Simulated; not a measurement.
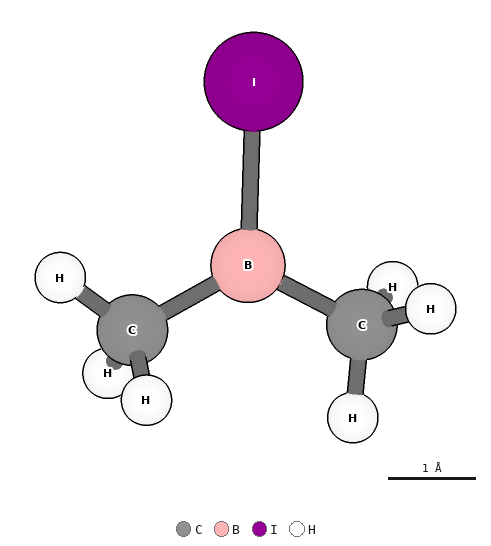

Figure 1. The starting structure (ball-and-stick view, seen at a tilt).

Molecular dynamics of C₂H₆BI (part 1 of 2)

- system: C₂H₆BI, SMILES CB(C)I
- method: RKS BLYP-d3bj/def2-SVP

The geometry comes from this level: PBE0-D4/def2-TZVP. Figures and captions count atoms from 1; the log counts them from 0 in places.

What the program printed:
```
Functional definition: BLYP
  name "BLYP"
  cite "Becke, Phys. Rev. A 38, 3098 (1988) doi:10.1103/PhysRevA.38.3098"
  cite "Lee, Yang & Parr, Phys. Rev. B 37, 785 (1988) doi:10.1103/PhysRevB.37.785"
  parameter beta = 0.0042
  parameter a = 0.04918
  parameter b = 0.132
  parameter c = 0.2533
  parameter d = 0.349
  exchange = b88_x(beta = beta)
  correlation = lyp_c(a = a, b = b, c = c, d = d)
1134 factors; their error is unknown
mean field evaluation 1: about -10929.2383 eV, gradient 7.7e1 eV
mean field evaluation 2: about -10899.4399 eV, gradient 1.2e2 eV
mean field evaluation 4: about -10944.0020 eV, gradient 1.3e1 eV
mean field evaluation 8: about -10944.5224 eV, gradient 1.6e-1 eV
mean field evaluation 16: about -10944.5225 eV, gradient 3.8e-5 eV
mean field -10944.52249023 eV, -402.2037830522 hartree, gradient 3.8e-5 eV, S^2 0.000000; 0 other end points of the search recorded, 0 dependent functions left out
the calculation of the forces begins
reference -10944.52280016 eV, -402.2037944418 hartree; 24, 24 occupied and 74, 74 virtual orbitals, 1134 factors
md step     0: t =     0.00 fs  T =   300.0 K  F+E_penalty+E_count = -10944.98744882 eV  E_kin = 0.310224 eV  conserved = -10944.67722483 eV  (26 SCF iters)
these checks for a lower state are left out or cut short: starts, cluster_reference, orbital_swaps, neighbouring_geometries, increment
1134 factors; their error is unknown
mean field -10944.49565554 eV, -402.2027968955 hartree, gradient 1.6e-5 eV, S^2 0.000000; 0 other end points of the search recorded, 0 dependent functions left out
the calculation of the forces begins
reference -10944.49596568 eV, -402.2028082931 hartree; 24, 24 occupied and 74, 74 virtual orbitals, 1134 factors
md step     1: t =     1.00 fs  T =   275.1 K  F+E_penalty+E_count = -10944.95906757 eV  E_kin = 0.284442 eV  conserved = -10944.67462653 eV  (28 SCF iters, 3 dispersion substeps)
[... from here on the SCF iterations and repeated set-up lines of each step are left out, up to the last step ...]
md step     2: t =     2.00 fs  T =   208.0 K  F+E_penalty+E_count = -10944.88468228 eV  E_kin = 0.215124 eV  conserved = -10944.66956389 eV  (28 SCF iters, 3 dispersion substeps)
md step     3: t =     3.00 fs  T =   162.0 K  F+E_penalty+E_count = -10944.83618346 eV  E_kin = 0.167524 eV  conserved = -10944.66868027 eV  (28 SCF iters, 3 dispersion substeps)
md step     4: t =     4.00 fs  T =   154.4 K  F+E_penalty+E_count = -10944.83003623 eV  E_kin = 0.159643 eV  conserved = -10944.67044179 eV  (29 SCF iters, 3 dispersion substeps)
md step     5: t =     5.00 fs  T =   163.3 K  F+E_penalty+E_count = -10944.84055785 eV  E_kin = 0.168878 eV  conserved = -10944.67177273 eV  (28 SCF iters, 3 dispersion substeps)
md step     6: t =     6.00 fs  T =   165.9 K  F+E_penalty+E_count = -10944.84407140 eV  E_kin = 0.171571 eV  conserved = -10944.67265458 eV  (29 SCF iters, 3 dispersion substeps)
md step     7: t =     7.00 fs  T =   149.6 K  F+E_penalty+E_count = -10944.82689165 eV  E_kin = 0.154685 eV  conserved = -10944.67243317 eV  (30 SCF iters, 3 dispersion substeps)
md step     8: t =     8.00 fs  T =   123.0 K  F+E_penalty+E_count = -10944.79663441 eV  E_kin = 0.127221 eV  conserved = -10944.66971700 eV  (30 SCF iters, 3 dispersion substeps)
md step     9: t =     9.00 fs  T =   124.2 K  F+E_penalty+E_count = -10944.79557182 eV  E_kin = 0.128460 eV  conserved = -10944.66750072 eV  (28 SCF iters, 3 dispersion substeps)
md step    10: t =    10.00 fs  T =   176.6 K  F+E_penalty+E_count = -10944.85306111 eV  E_kin = 0.182615 eV  conserved = -10944.67095721 eV  (28 SCF iters, 3 dispersion substeps)
md step    11: t =    11.00 fs  T =   235.7 K  F+E_penalty+E_count = -10944.91921512 eV  E_kin = 0.243760 eV  conserved = -10944.67615067 eV  (28 SCF iters, 3 dispersion substeps)
md step    12: t =    12.00 fs  T =   239.2 K  F+E_penalty+E_count = -10944.92158895 eV  E_kin = 0.247388 eV  conserved = -10944.67512052 eV  (28 SCF iters, 3 dispersion substeps)
md step    13: t =    13.00 fs  T =   196.1 K  F+E_penalty+E_count = -10944.87205686 eV  E_kin = 0.202768 eV  conserved = -10944.67042347 eV  (28 SCF iters, 3 dispersion substeps)
md step    14: t =    14.00 fs  T =   161.9 K  F+E_penalty+E_count = -10944.83522334 eV  E_kin = 0.167378 eV  conserved = -10944.66917035 eV  (28 SCF iters, 3 dispersion substeps)
md step    15: t =    15.00 fs  T =   157.7 K  F+E_penalty+E_count = -10944.83217939 eV  E_kin = 0.163040 eV  conserved = -10944.67064882 eV  (28 SCF iters, 3 dispersion substeps)
md step    16: t =    16.00 fs  T =   166.8 K  F+E_penalty+E_count = -10944.84239735 eV  E_kin = 0.172494 eV  conserved = -10944.67161629 eV  (28 SCF iters, 3 dispersion substeps)
md step    17: t =    17.00 fs  T =   172.0 K  F+E_penalty+E_count = -10944.84806790 eV  E_kin = 0.177832 eV  conserved = -10944.67217782 eV  (29 SCF iters, 3 dispersion substeps)
md step    18: t =    18.00 fs  T =   163.8 K  F+E_penalty+E_count = -10944.83954137 eV  E_kin = 0.169413 eV  conserved = -10944.67231215 eV  (28 SCF iters, 3 dispersion substeps)
md step    19: t =    19.00 fs  T =   145.3 K  F+E_penalty+E_count = -10944.81830980 eV  E_kin = 0.150206 eV  conserved = -10944.67052484 eV  (29 SCF iters, 3 dispersion substeps)
md step    20: t =    20.00 fs  T =   143.4 K  F+E_penalty+E_count = -10944.81379015 eV  E_kin = 0.148244 eV  conserved = -10944.66820422 eV  (28 SCF iters, 3 dispersion substeps)
md step    21: t =    21.00 fs  T =   184.0 K  F+E_penalty+E_count = -10944.85765137 eV  E_kin = 0.190270 eV  conserved = -10944.67032725 eV  (28 SCF iters, 3 dispersion substeps)
md step    22: t =    22.00 fs  T =   238.4 K  F+E_penalty+E_count = -10944.91847690 eV  E_kin = 0.246495 eV  conserved = -10944.67531557 eV  (28 SCF iters, 3 dispersion substeps)
md step    23: t =    23.00 fs  T =   248.5 K  F+E_penalty+E_count = -10944.92830268 eV  E_kin = 0.256936 eV  conserved = -10944.67516040 eV  (28 SCF iters, 3 dispersion substeps)
md step    24: t =    24.00 fs  T =   213.9 K  F+E_penalty+E_count = -10944.88792932 eV  E_kin = 0.221203 eV  conserved = -10944.67096568 eV  (28 SCF iters, 3 dispersion substeps)
md step    25: t =    25.00 fs  T =   182.3 K  F+E_penalty+E_count = -10944.85380294 eV  E_kin = 0.188535 eV  conserved = -10944.66990220 eV  (29 SCF iters, 3 dispersion substeps)
md step    26: t =    26.00 fs  T =   171.5 K  F+E_penalty+E_count = -10944.84357617 eV  E_kin = 0.177327 eV  conserved = -10944.67125120 eV  (28 SCF iters, 3 dispersion substeps)
md step    27: t =    27.00 fs  T =   166.4 K  F+E_penalty+E_count = -10944.83834082 eV  E_kin = 0.172096 eV  conserved = -10944.67161348 eV  (29 SCF iters, 3 dispersion substeps)
md step    28: t =    28.00 fs  T =   157.4 K  F+E_penalty+E_count = -10944.82858055 eV  E_kin = 0.162745 eV  conserved = -10944.67157115 eV  (28 SCF iters, 3 dispersion substeps)
md step    29: t =    29.00 fs  T =   141.8 K  F+E_penalty+E_count = -10944.81244947 eV  E_kin = 0.146645 eV  conserved = -10944.67189484 eV  (28 SCF iters, 3 dispersion substeps)
these checks for a lower state are left out or cut short: starts, cluster_reference, orbital_swaps, neighbouring_geometries, increment
1134 factors; their error is unknown
mean field -10944.32948263 eV, -402.1966901535 hartree, gradient 1.7e-5 eV, S^2 0.000000; 0 other end points of the search recorded, 0 dependent functions left out
the calculation of the forces begins
reference -10944.32979598 eV, -402.1967016689 hartree; 24, 24 occupied and 74, 74 virtual orbitals, 1134 factors
1134 factors; their error is unknown
mean field evaluation 256: about -10944.3295 eV, gradient 4.0e-3 eV
mean field -10944.32948263 eV, -402.1966901535 hartree, gradient 1.7e-5 eV, S^2 0.000000; 1 other end points of the search recorded, 0 dependent functions left out
the calculation of the forces begins
reference -10944.32979598 eV, -402.1967016689 hartree; 24, 24 occupied and 74, 74 virtual orbitals, 1134 factors
md step    30: t =    30.00 fs  T =   118.7 K  F+E_penalty+E_count = -10944.78750098 eV  E_kin = 0.122784 eV  conserved = -10944.67113171 eV  (27 SCF iters, 3 dispersion substeps)
```

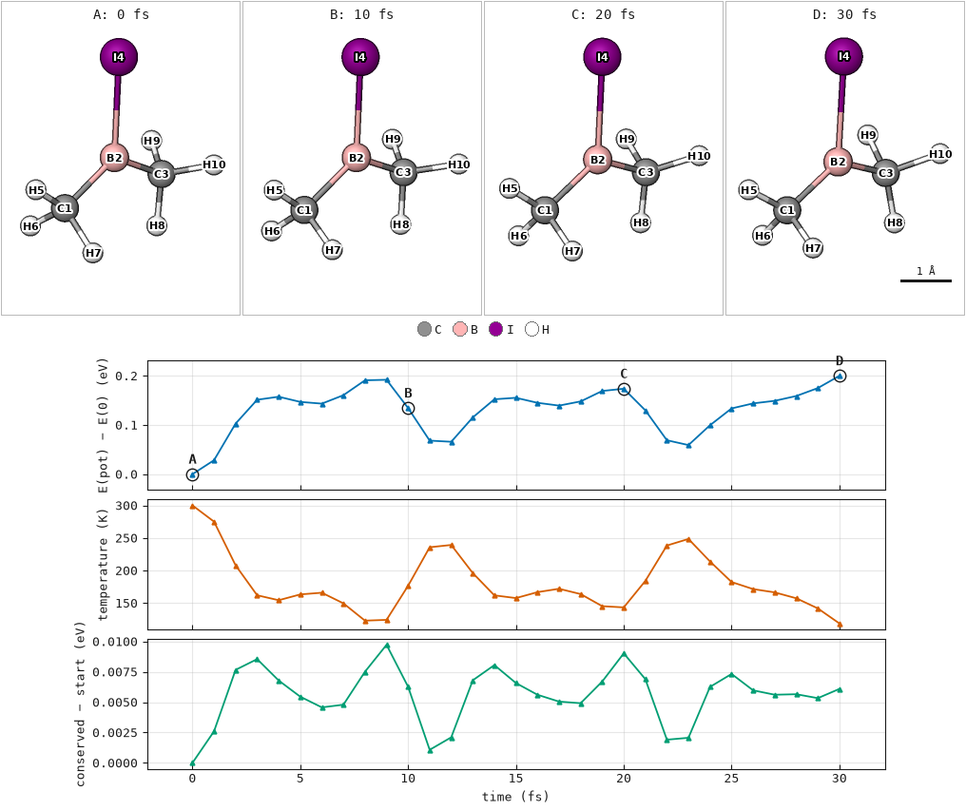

Figure 2. Frames of the molecular dynamics (ball-and-stick, seen at a tilt) above the curves, on which the letters mark them. The trajectory kept here has 31 frames over 30 fs. The temperature starts at 300 K, ranges from 119 to 300 K and averages 173 K over the second half. The potential energy ends 0.200 eV above its first value. The conserved quantity stays within 0.0097 eV. After an unweighted best fit of the last frame on the first, the root-mean-square displacement is 0.19 Å, and H7 has moved furthest (0.32 Å).

```
Total energy: -10944.78781433 eV, -402.2135335329 hartree
Atom 0 at    -0.426476     1.257246    -0.601943 Å, force    -0.248443    -0.035766     0.098949 eV/Å
Atom 1 at    -0.229038    -0.231574    -0.234151 Å, force    -0.465123    -0.768651    -0.787043 eV/Å
Atom 2 at     0.686634    -0.875711     0.828543 Å, force     0.167744    -2.573988     0.285521 eV/Å
Atom 3 at    -1.487539    -1.761911    -1.295850 Å, force     0.096447     0.301037     0.047449 eV/Å
Atom 4 at    -1.301621     1.545021    -1.193277 Å, force    -0.427517    -0.193928    -0.124259 eV/Å
Atom 5 at    -0.468838     1.782298     0.361796 Å, force     0.154627     0.546465     0.299861 eV/Å
Atom 6 at     0.428434     1.633532    -1.176789 Å, force     0.636390     0.167344    -0.002976 eV/Å
Atom 7 at     1.460427    -0.296761     1.330788 Å, force     0.037266     0.713382     0.497590 eV/Å
Atom 8 at    -0.047990    -1.390486     1.567868 Å, force     0.970924     0.761121    -0.489319 eV/Å
Atom 9 at     1.278615    -1.801999     0.439299 Å, force    -0.922316     1.082984     0.174229 eV/Å
Dipole moment:     0.276237     0.301165     0.242761 e Å
```

Trajectory as extended XYZ (Å, eV, eV/Å), 31 frames, from step=0 to step=30:
```
10
Properties=species:S:1:pos:R:3:forces:R:3 step=0 time_fs=0.0 energy=-10944.98745 temperature=300.0
C    -0.4236    1.1935   -0.6051   -0.0380  -0.2147  -0.0202
B    -0.2720   -0.3112   -0.2501    0.0574   0.0640   0.0485
C     0.7072   -0.8621    0.8275   -0.0993   0.1332  -0.1215
I    -1.4878   -1.7520   -1.2941   -0.2964  -0.3394  -0.2561
H    -1.1346    1.4278   -1.3952   -0.3535   0.1411  -0.3953
H    -0.7122    1.7386    0.3032   -0.1317   0.2710   0.4422
H     0.5599    1.5964   -0.8782    0.4805   0.2038  -0.1256
H     1.2929   -0.0776    1.3131    0.2973   0.3753   0.2514
H     0.1577   -1.4149    1.5967   -0.2562  -0.2753   0.3807
H     1.3957   -1.5894    0.3850    0.3398  -0.3591  -0.2042
10
Properties=species:S:1:pos:R:3:forces:R:3 step=1 time_fs=1.0 energy=-10944.95907 temperature=275.1
C    -0.4252    1.1963   -0.6021    0.2534   0.4738  -0.1642
B    -0.2725   -0.3116   -0.2555    0.1376   0.0803   0.1435
C     0.7027   -0.8682    0.8271    0.1927   1.3281  -0.0727
I    -1.4874   -1.7521   -1.2937   -0.3174  -0.3523  -0.2857
H    -1.1404    1.4368   -1.4046   -0.1316   0.0245  -0.0476
H    -0.7205    1.7577    0.3203    0.1283  -0.0548  -0.1374
H     0.5770    1.6062   -0.9149   -0.2932  -0.1111   0.2361
H     1.3167   -0.0760    1.3061   -0.1321   0.0267   0.0841
H     0.1672   -1.4160    1.5838   -0.6087  -0.5109   0.8806
H     1.3957   -1.5795    0.4197    0.7709  -0.9043  -0.6367
10
Properties=species:S:1:pos:R:3:forces:R:3 step=2 time_fs=2.0 energy=-10944.88468 temperature=208.0
C    -0.4267    1.1996   -0.5992    0.3843   1.0194  -0.3686
B    -0.2729   -0.3119   -0.2607    0.2078   0.0961   0.2299
C     0.6983   -0.8733    0.8266    0.5309   1.9568   0.0125
I    -1.4871   -1.7522   -1.2934   -0.3381  -0.3634  -0.3146
H    -1.1474    1.4461   -1.4145    0.0994  -0.0913   0.3016
H    -0.7276    1.7762    0.3362    0.3407  -0.3289  -0.6101
H     0.5913    1.6149   -0.9492   -0.8638  -0.3420   0.5533
H     1.3392   -0.0741    1.3000   -0.5175  -0.2696  -0.0431
H     0.1709   -1.4221    1.5793   -0.7509  -0.5518   1.0877
H     1.4032   -1.5782    0.4484    0.9071  -1.1252  -0.8486
10
Properties=species:S:1:pos:R:3:forces:R:3 step=3 time_fs=3.0 energy=-10944.83618 temperature=162.0
C    -0.4278    1.2037   -0.5966    0.3932   1.3052  -0.5773
B    -0.2730   -0.3121   -0.2658    0.2570   0.1169   0.3038
C     0.6944   -0.8768    0.8261    0.9106   1.7567   0.1694
I    -1.4868   -1.7523   -1.2931   -0.3569  -0.3717  -0.3421
H    -1.1535    1.4544   -1.4215    0.2581  -0.1803   0.5574
H    -0.7315    1.7916    0.3462    0.4743  -0.4941  -0.8839
H     0.5973    1.6203   -0.9783   -1.1543  -0.4584   0.7744
H     1.3567   -0.0748    1.2935   -0.7785  -0.4358  -0.0942
H     0.1674   -1.4335    1.5853   -0.6110  -0.3322   0.8895
H     1.4193   -1.5877    0.4689    0.6076  -0.9064  -0.7970
10
Properties=species:S:1:pos:R:3:forces:R:3 step=4 time_fs=4.0 energy=-10944.83004 temperature=154.4
C    -0.4286    1.2088   -0.5944    0.3339   1.2960  -0.7447
B    -0.2730   -0.3122   -0.2706    0.2816   0.1463   0.3666
C     0.6912   -0.8788    0.8257    1.2444   0.9516   0.3802
I    -1.4866   -1.7524   -1.2929   -0.3724  -0.3766  -0.3674
H    -1.1571    1.4611   -1.4232    0.3021  -0.2282   0.6694
H    -0.7308    1.8023    0.3478    0.5217  -0.5298  -0.9323
H     0.5923    1.6213   -0.9999   -1.1670  -0.4615   0.8779
H     1.3668   -0.0797    1.2861   -0.8828  -0.4513  -0.0651
H     0.1581   -1.4480    1.5997   -0.2797   0.0575   0.4060
H     1.4412   -1.6059    0.4818    0.0181  -0.4039  -0.5905
10
Properties=species:S:1:pos:R:3:forces:R:3 step=5 time_fs=5.0 energy=-10944.84056 temperature=163.3
C    -0.4291    1.2150   -0.5929    0.2244   0.9872  -0.8456
B    -0.2726   -0.3121   -0.2750    0.2862   0.1833   0.4247
C     0.6890   -0.8801    0.8256    1.4088  -0.0362   0.5513
I    -1.4864   -1.7525   -1.2927   -0.3835  -0.3780  -0.3896
H    -1.1578    1.4656   -1.4184    0.2187  -0.2300   0.6227
H    -0.7251    1.8079    0.3405    0.4840  -0.4309  -0.7517
H     0.5760    1.6180   -1.0132   -0.9092  -0.3561   0.8488
H     1.3684   -0.0889    1.2780   -0.8228  -0.3194   0.0381
H     0.1461   -1.4620    1.6180    0.0806   0.4537  -0.1315
H     1.4633   -1.6279    0.4891   -0.5871   0.1264  -0.3672
10
Properties=species:S:1:pos:R:3:forces:R:3 step=6 time_fs=6.0 energy=-10944.84407 temperature=165.9
C    -0.4294    1.2220   -0.5920    0.0449   0.3936  -0.8670
B    -0.2721   -0.3119   -0.2791    0.2800   0.2252   0.4861
C     0.6879   -0.8815    0.8260    1.3416  -0.9108   0.5895
I    -1.4862   -1.7527   -1.2925   -0.3898  -0.3756  -0.4083
H    -1.1564    1.4678   -1.4077    0.0177  -0.1877   0.4290
H    -0.7148    1.8094    0.3259    0.3685  -0.2033  -0.3538
H     0.5511    1.6112   -1.0183   -0.3810  -0.1459   0.6716
H     1.3622   -0.1011    1.2703   -0.6098  -0.0569   0.2043
H     0.1348   -1.4717    1.6351    0.3526   0.7385  -0.5512
H     1.4798   -1.6487    0.4928   -1.0246   0.5229  -0.2000
10
Properties=species:S:1:pos:R:3:forces:R:3 step=7 time_fs=7.0 energy=-10944.82689 temperature=149.6
C    -0.4297    1.2292   -0.5918   -0.2278  -0.4135  -0.8026
B    -0.2712   -0.3115   -0.2827    0.2725   0.2690   0.5560
C     0.6879   -0.8836    0.8269    1.0707  -1.5311   0.4643
I    -1.4860   -1.7529   -1.2923   -0.3915  -0.3696  -0.4233
H    -1.1549    1.4683   -1.3929   -0.2628  -0.1112   0.1316
H    -0.7009    1.8089    0.3080    0.1978   0.1178   0.2035
H     0.5226    1.6030   -1.0170    0.3754   0.1483   0.3515
H     1.3501   -0.1139    1.2646   -0.2882   0.2897   0.4049
H     0.1269   -1.4742    1.6469    0.4880   0.8660  -0.7809
H     1.4865   -1.6646    0.4946   -1.2342   0.7345  -0.1050
10
Properties=species:S:1:pos:R:3:forces:R:3 step=8 time_fs=8.0 energy=-10944.79663 temperature=123.0
C    -0.4302    1.2362   -0.5923   -0.5469  -1.2434  -0.6604
B    -0.2702   -0.3109   -0.2859    0.2703   0.3123   0.6353
C     0.6888   -0.8869    0.8281    0.6996  -1.7874   0.2168
I    -1.4859   -1.7532   -1.2922   -0.3891  -0.3603  -0.4345
H    -1.1558    1.4677   -1.3768   -0.5458  -0.0199  -0.1859
H    -0.6851    1.8096    0.2920    0.0226   0.4389   0.7693
H     0.4976    1.5962   -1.0124    1.1808   0.4547  -0.0382
H     1.3353   -0.1240    1.2628    0.0467   0.6189   0.5800
H     0.1237   -1.4685    1.6513    0.4744   0.8298  -0.8026
H     1.4814   -1.6734    0.4954   -1.2126   0.7564  -0.0799
10
Properties=species:S:1:pos:R:3:forces:R:3 step=9 time_fs=9.0 energy=-10944.79557 temperature=124.2
C    -0.4312    1.2421   -0.5933   -0.7417  -1.7875  -0.4819
B    -0.2689   -0.3100   -0.2885    0.2751   0.3530   0.7194
C     0.6902   -0.8916    0.8295    0.3622  -1.5412  -0.0671
I    -1.4857   -1.7535   -1.2921   -0.3829  -0.3484  -0.4420
H    -1.1620    1.4669   -1.3625   -0.7235   0.0596  -0.4114
H    -0.6692    1.8145    0.2833   -0.0884   0.6156   1.1098
H     0.4839    1.5938   -1.0081    1.6838   0.6423  -0.3345
H     1.3209   -0.1281    1.2665    0.2696   0.7871   0.6469
H     0.1251   -1.4549    1.6479    0.3087   0.6362  -0.6138
H     1.4646   -1.6749    0.4955   -0.9629   0.5834  -0.1254
10
Properties=species:S:1:pos:R:3:forces:R:3 step=10 time_fs=10.0 energy=-10944.85306 temperature=176.6
C    -0.4327    1.2467   -0.5947   -0.6343  -1.7981  -0.3287
B    -0.2673   -0.3087   -0.2904    0.2840   0.3887   0.7998
C     0.6919   -0.8976    0.8309    0.1388  -0.7083  -0.3062
I    -1.4857   -1.7538   -1.2920   -0.3733  -0.3343  -0.4457
H    -1.1751    1.4667   -1.3521   -0.7039   0.1044  -0.4556
H    -0.6540    1.8252    0.2853   -0.0954   0.5381   1.0474
H     0.4864    1.5975   -1.0070    1.5735   0.6006  -0.3856
H     1.3090   -0.1247    1.2763    0.3041   0.6917   0.5490
H     0.1294   -1.4351    1.6387    0.0003   0.3072  -0.2285
H     1.4387   -1.6709    0.4944   -0.4939   0.2101  -0.2458
```

The run behind this (10 atoms in its input) took 29 s (wall time) on 4 threads of Arm Neoverse V1. Command: `dft run in.yaml --threads 4 --pin off --events-out ev --progress --plain --max-ram 10444MiB`. The host was shared, and the program was a development build.
